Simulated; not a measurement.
# Geometry relaxation, with input and output: SiO2 (part 1 of 3)

The run: geometry relaxation of SiO2 (I-42d, 6 atoms in the cell). Method and program: DFT PBE, scalar-relativistic, plane waves, PAW, no spin polarisation.

The structure derives from an entry of the Crystallography Open Database. It belongs to a series of runs on one base structure; here: relaxed at 6 GPa. Figures and captions count atoms from 1; the log counts them from 0 in places.

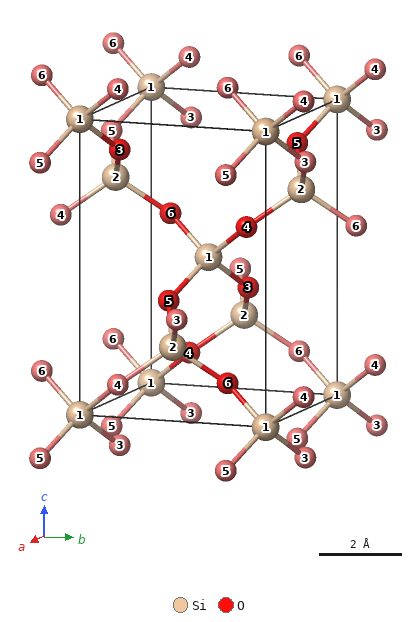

Fig. 1: The structure as given in the input (ball-and-stick view of the cell 2 times as large as that of the calculation, set on its symmetry axes, seen slightly off an axis; neighbours outside the cell are drawn fainter; atoms are numbered from 1 in the order of the input). An atom can appear more than once, as a periodic image. Near neighbours in the periodic cell (some may lie outside the picture): Si has 4 O at 1.63 Å; O has 2 Si at 1.63 Å.

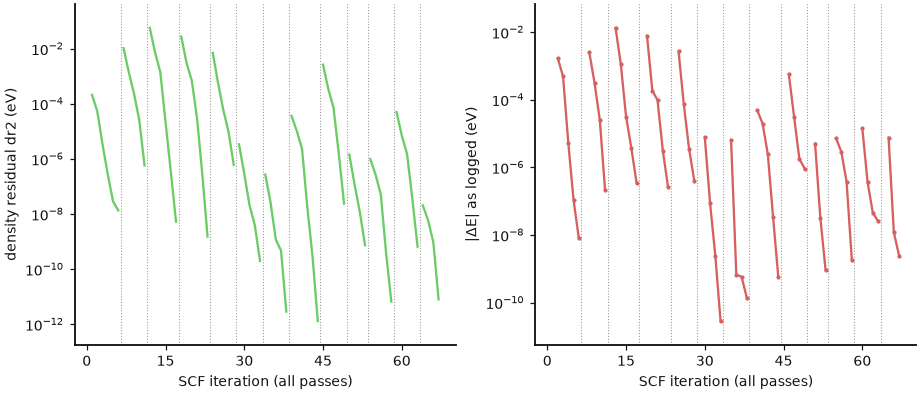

Fig. 2: Convergence of the self-consistent field: density residual dr2 and size of the energy change against the SCF iteration. The dotted lines part the SCF passes of the relaxation: geometry steps, rejected trials and re-solves on a re-selected basis. The 13 passes take 4 to 6 iterations each, 67 in all.

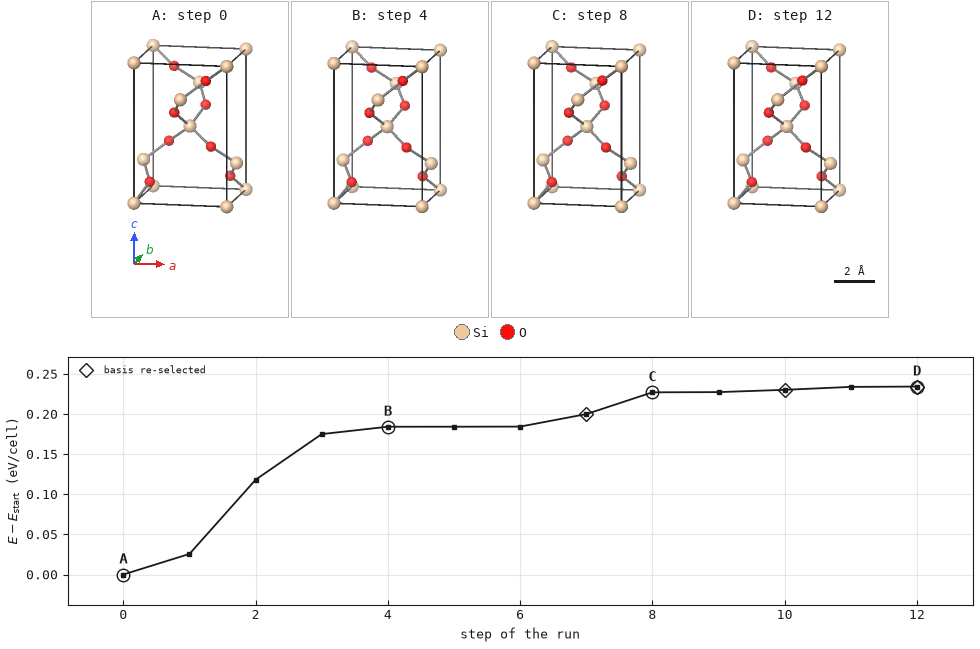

Fig. 3: Frames of the relaxation (ball-and-stick view of the cell 2 times as large as that of the calculation, set on its symmetry axes, seen slightly off an axis) above the curves, on which the letters mark them (the first geometry is step 0 here and step 1 in the log).

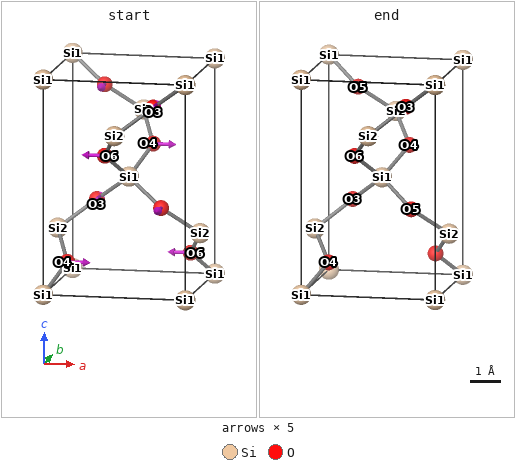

Fig. 4: Before (left) and after (right) the relaxation, at one scale (ball-and-stick view of the cell 2 times as large as that of the calculation, set on its symmetry axes, seen slightly off an axis). The pink arrows give the displacements (without the part carried along by the change of the cell), magnified 5 times. The largest moves relative to the cell, 0.16 Å, are those of O3, O4, O5 and O6. Si stays in place. The volume changes by −11.3 %, with a = b 4.858 → 4.577 Å (−5.8 %), c 7.326 → 7.318 Å (−0.1 %). Among the angles that change: Si1–O3–Si2 138.7° → 129.0°. The space group stays I-42d (No. 122). Over 9 geometry steps the energy rises by 0.234 eV per cell of the calculation. With the target pressure of 6 GPa, the enthalpy E + pV changes by −0.132 eV per cell of the calculation. The largest force component goes from 0.00012 to under 0.0001 eV/Å. Pressure: 1.99 GPa at the start and 5.99 GPa at the end. 2 further SCFs at an unchanged geometry re-selected the plane-wave basis for the new cell. The energy change given includes the shifts at the re-selections in mid-walk, which come without any move. A last SCF at the same geometry on a re-selected plane-wave basis shifts the energy by +0.4 meV per cell of the calculation. (Atoms are counted from 1 in the order of the input.)

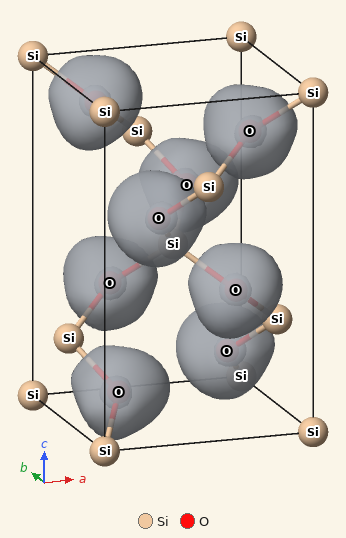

Fig. 5: Isosurface of the ELF at 0.65 (grey), seen slightly off an axis. Only the valence region is drawn (cores and ρ < 0.01 e/Å³ removed). Sticks mark near contacts. The outline is the cell set on symmetry axes. Profiles from the grid: Si–O (1.62 Å): the ELF peaks at about 0.85 between the atoms, which marks a polar covalent bond. The fields are those of the smooth PAW valence density.

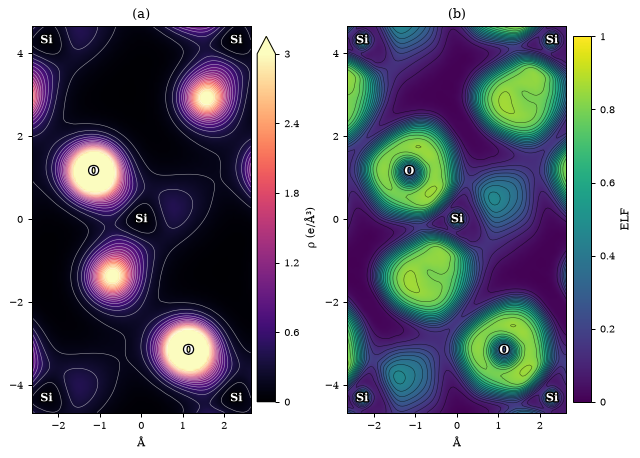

Fig. 6: (a) valence pseudo-density; (b) ELF on the (011) plane of the conventional cell. Atoms in the plane: Si and O. Away from the nuclei the density in this plane falls to 0.009 e/Å³ at its lowest.

These pictures come from the run below.

**Input**
```yaml
crystal:
  lattice:
    - [-2.4289805501, 2.4289805501, 3.6629364921]
    - [2.4289805501, -2.4289805501, 3.6629364921]
    - [2.4289805501, 2.4289805501, -3.6629364921]
  atoms:
    - { symbol: Si, position: [0.0, 0.0, 0.0] }
    - { symbol: Si, position: [0.75, 0.25, 0.5] }
    - { symbol: O, position: [0.9929021943, 0.625, 0.8679021943] }
    - { symbol: O, position: [0.375, 0.2429021943, 0.3679021943] }
    - { symbol: O, position: [0.7570978057, 0.125, 0.1320978057] }
    - { symbol: O, position: [0.875, 0.0070978057, 0.6320978057] }
basis:
  ecutwfc: 420
kpoints:
  mp_grid: { grid: [8, 8, 8] }
hamiltonian:
  xc: pbe
scf:
  occupations: { method: fixed }
output:
  forces: true
  stress: true
  eigenvalues: true
  write_density: true
  write_potential: true
  elf: true
  volumetric_format: npy
relax:
  adjacent_minimum: "off"
  f_tol: 0.001
  max_steps: 60
  cell: { stress_tol: 0.02, p_target: 6.0 }
```

Run as:
```bash
dft run input.yaml --threads 2 --pin off --max-ram 7168MiB --backend cpu --events-out ev --progress --plain --runs-dir out
```

**The program's output**
```
Engine: dft, aarch64-unknown-linux-gnu
Pseudopotentials: kind: paw
Pseudopotential: Si, paw, valence charge 4, recommended cutoff 420 eV (normal), Si.paw
Pseudopotential: O, paw, valence charge 6, recommended cutoff 420 eV (normal), O.paw
Functional definition: PBE
  parameter kappa = 0.804
  parameter beta = 0.06672455060314922
  exchange = pbe_x(kappa = kappa, mu = beta*pi^2/3)
  correlation = pbe_c(beta = beta)
Crystal: 6 atoms, lattice volume = 86.445 Å³
Basis set: ecut = 420 eV, 1729 PW (Γ), exchange–correlation on 72×72×72 points (8 copies of the dense FFT grid, shifted against one another)
Bands: 22, of which v1, the nominal top of the filled ones, is band 16 counted from 1 (15 counted from 0)
Symmetry: 8 space group operations
Space group: I-42d (ITA 122), of the structure as read, at distance tolerance 4.4e-5 Å
k-points: 59 of 512 (time reversal used)
Non-local potential: Si, projectors of the file, l = 0: 2, l = 1: 2, l = 2: 2
Non-local potential: O, projectors of the file, l = 0: 2, l = 1: 2, l = 2: 1
PAW form: soft (Blöchl's): semilocal exchange-correlation on the pseudo side does not see the compensation charge
PAW one-centre angular grid: Si, 110 points (default); XC on 64 Gauss nodes
PAW one-centre angular grid: O, 110 points (default); XC on 64 Gauss nodes
Initial density: superposition of atomic densities (neutral atoms: chi_scale 0, normalization atom), corrected by the library's trained network
Initial wavefunctions: pseudopotential atomic-orbital guess
Functional: x = pbe(κ = 0.804, μ = 0.2195149727645171), c = pbe(β = 0.06672455060314922)
SCF iter   1: F=—  HF=-3548.166073 eV  |F-HF|=—  |Δ(HF+E_count)|=         —  Δρ=9.78e-4  dr2=2.11e-4  ethr=1.77e-3  ⟨swp⟩=5.0  Hψ=6545  notcnv=0  defer=221
preconditioner: auto → none  [insulator: Δε(μ)=5.989 eV  Ē_g=16.609 eV  n_scr=14 (ndim 8)  ℏωp=22.6 eV  f_vac=0.219  ε∞_Penn≈2.9]
SCF iter   2: F=—  HF=-3548.167747 eV  |F-HF|=—  |Δ(HF+E_count)|=   1.67e-3  Δρ=5.00e-4  dr2=5.32e-5  ethr=6.58e-7  ⟨swp⟩=2.5  Hψ=2878  notcnv=0  defer=236
SCF iter   3: F=—  HF=-3548.168237 eV  |F-HF|=—  |Δ(HF+E_count)|=   4.90e-4  Δρ=9.11e-5  dr2=3.39e-6  ethr=1.66e-7  ⟨swp⟩=2.0  Hψ=2251  notcnv=0  defer=236
SCF iter   4: F=—  HF=-3548.168242 eV  |F-HF|=—  |Δ(HF+E_count)|=   5.29e-6  Δρ=3.04e-5  dr2=2.71e-7  ethr=1.06e-8  ⟨swp⟩=2.0  Hψ=1897  notcnv=0  defer=236
iter 5 did not close the SCF: its close was put off for the readings that it lacked (scf_convergence_deferred on its scf_iter line)
SCF iter   5: F=-3548.168242 eV  HF=-3548.168242 eV  |F-HF|=6.48e-9  |Δ(HF+E_count)|=   1.09e-7  Δρ=7.99e-6  dr2=2.88e-8  ethr=8.46e-10  ⟨swp⟩=3.0  Hψ=2523  notcnv=0  defer=236
SCF iter   6: F=-3548.168242 eV  HF=-3548.168242 eV  |F-HF|=1.14e-8  |Δ(HF+E_count)|=   8.10e-9  Δρ=4.65e-6  dr2=1.34e-8  ethr=9.01e-11  ⟨swp⟩=13.8  Hψ=11367  notcnv=0
SCF 1 converged in 6 iterations: F = -3548.168242 eV  dr2 = 1.34e-8
  greatest PAW one-centre occupation: 0.862 electrons in one spin orbital (limit 2), on the O atom at site 4 (counted from 0), in its partial waves of l = 0
relax step   1: F+E_penalty+E_count = -3548.16824222 eV  Δ(F+E_penalty+E_count) = +0.000e0 eV  max|allowed force component| = 1.214e-4 eV/Å  Δτ_max = 0.0000 Å  P = +1.995 GPa  Ω = 86.445 Å³  (6 SCF iters, dr2 threshold 1.00e-7 eV, accepted)
Crystal: 6 atoms, lattice volume = 84.549 Å³
Basis set: ecut = 420 eV, 1633 PW (Γ), exchange–correlation on 72×72×72 points (8 copies of the dense FFT grid, shifted against one another)
Initial density: handed on by an earlier stage of this run
Initial wavefunctions: those handed on with the density
iter 1 solved again at ethr=3.17e-5 eV; its pass at ethr=3.10e-3 eV (dr2=1.01e-2 eV) is discarded
SCF iter   1: F=—  HF=-3548.145456 eV  |F-HF|=—  |Δ(HF+E_count)|=         —  Δρ=3.85e-3  dr2=1.05e-2  ethr=3.17e-5  ⟨swp⟩=2.1  Hψ=6267  notcnv=0  defer=236
preconditioner: auto → none  [insulator: Δε(μ)=6.127 eV  Ē_g=16.759 eV  n_scr=14 (ndim 8)  ℏωp=22.8 eV  f_vac=0.204  ε∞_Penn≈2.9]
SCF iter   2: F=—  HF=-3548.142942 eV  |F-HF|=—  |Δ(HF+E_count)|=   2.51e-3  Δρ=2.05e-3  dr2=1.42e-3  ethr=3.17e-5  ⟨swp⟩=2.0  Hψ=2041  notcnv=0  defer=236
SCF iter   3: F=—  HF=-3548.142627 eV  |F-HF|=—  |Δ(HF+E_count)|=   3.15e-4  Δρ=7.70e-4  dr2=2.33e-4  ethr=4.43e-6  ⟨swp⟩=2.0  Hψ=2015  notcnv=0  defer=236
SCF iter   4: F=—  HF=-3548.142602 eV  |F-HF|=—  |Δ(HF+E_count)|=   2.53e-5  Δρ=2.45e-4  dr2=2.56e-5  ethr=7.30e-7  ⟨swp⟩=1.0  Hψ=1189  notcnv=0  defer=123
SCF iter   5: F=-3548.142602 eV  HF=-3548.142602 eV  |F-HF|=9.63e-8  |Δ(HF+E_count)|=   2.16e-7  Δρ=3.88e-5  dr2=5.80e-7  ethr=1.87e-9  ⟨swp⟩=14.6  Hψ=12918  notcnv=0
SCF 2 converged in 5 iterations: F = -3548.142602 eV  dr2 = 5.80e-7
  greatest PAW one-centre occupation: 0.863 electrons in one spin orbital (limit 2), on the O atom at site 5 (counted from 0), in its partial waves of l = 0
relax step   2: F+E_penalty+E_count = -3548.14260210 eV  Δ(F+E_penalty+E_count) = +2.564e-2 eV  max|allowed force component| = 1.314e-1 eV/Å  Δτ_max = 0.0183 Å  P = +4.220 GPa  Ω = 84.549 Å³  energy of the carried Pulay correction = +6.405e-3 eV  (5 SCF iters, dr2 threshold 6.00e-7 eV, accepted)
Crystal: 6 atoms, lattice volume = 80.371 Å³
Basis set: ecut = 420 eV, 1581 PW (Γ), exchange–correlation on 72×72×72 points (8 copies of the dense FFT grid, shifted against one another)
iter 1 solved again at ethr=1.75e-4 eV; its pass at ethr=3.10e-3 eV (dr2=5.61e-2 eV) is discarded
SCF iter   1: F=—  HF=-3548.064587 eV  |F-HF|=—  |Δ(HF+E_count)|=         —  Δρ=9.65e-3  dr2=5.68e-2  ethr=1.75e-4  ⟨swp⟩=1.0  Hψ=7144  notcnv=0  defer=190
preconditioner: auto → none  [insulator: Δε(μ)=6.354 eV  Ē_g=16.965 eV  n_scr=14 (ndim 8)  ℏωp=23.4 eV  f_vac=0.168  ε∞_Penn≈2.9]
SCF iter   2: F=—  HF=-3548.051262 eV  |F-HF|=—  |Δ(HF+E_count)|=   1.33e-2  Δρ=5.03e-3  dr2=7.34e-3  ethr=1.75e-4  ⟨swp⟩=2.0  Hψ=2016  notcnv=0  defer=236
SCF iter   3: F=—  HF=-3548.050129 eV  |F-HF|=—  |Δ(HF+E_count)|=   1.13e-3  Δρ=1.90e-3  dr2=1.42e-3  ethr=2.29e-5  ⟨swp⟩=2.0  Hψ=2016  notcnv=0  defer=236
SCF iter   4: F=—  HF=-3548.050097 eV  |F-HF|=—  |Δ(HF+E_count)|=   3.17e-5  Δρ=3.23e-4  dr2=2.23e-5  ethr=4.42e-6  ⟨swp⟩=2.6  Hψ=2143  notcnv=0  defer=236
SCF iter   5: F=—  HF=-3548.050093 eV  |F-HF|=—  |Δ(HF+E_count)|=   3.78e-6  Δρ=3.88e-5  dr2=3.51e-7  ethr=1.87e-9  ⟨swp⟩=14.8  Hψ=12759  notcnv=0
SCF iter   6: F=-3548.050093 eV  HF=-3548.050093 eV  |F-HF|=9.11e-9  |Δ(HF+E_count)|=   3.54e-7  Δρ=4.80e-6  dr2=5.26e-9  ethr=1.10e-9  ⟨swp⟩=7.5  Hψ=9503  notcnv=0
SCF 3 converged in 6 iterations: F = -3548.050093 eV  dr2 = 5.26e-9
  greatest PAW one-centre occupation: 0.865 electrons in one spin orbital (limit 2), on the O atom at site 5 (counted from 0), in its partial waves of l = 0
relax step   3: F+E_penalty+E_count = -3548.05009344 eV  Δ(F+E_penalty+E_count) = +9.251e-2 eV  max|allowed force component| = 2.825e-1 eV/Å  Δτ_max = 0.0599 Å  P = +7.603 GPa  Ω = 80.371 Å³  energy of the carried Pulay correction = +2.102e-2 eV  (6 SCF iters, dr2 threshold 6.00e-7 eV, accepted)
Crystal: 6 atoms, lattice volume = 78.069 Å³
Basis set: ecut = 420 eV, 1533 PW (Γ), exchange–correlation on 72×72×72 points (8 copies of the dense FFT grid, shifted against one another)
iter 1 solved again at ethr=8.39e-5 eV; its pass at ethr=3.10e-3 eV (dr2=2.68e-2 eV) is discarded
```

The PBE cell relaxation behind this (6 atoms in its input) took 77 s on 2 threads of Arm Neoverse V2, with a peak memory of 0.39 GiB. The host was shared, and the program was a development build.
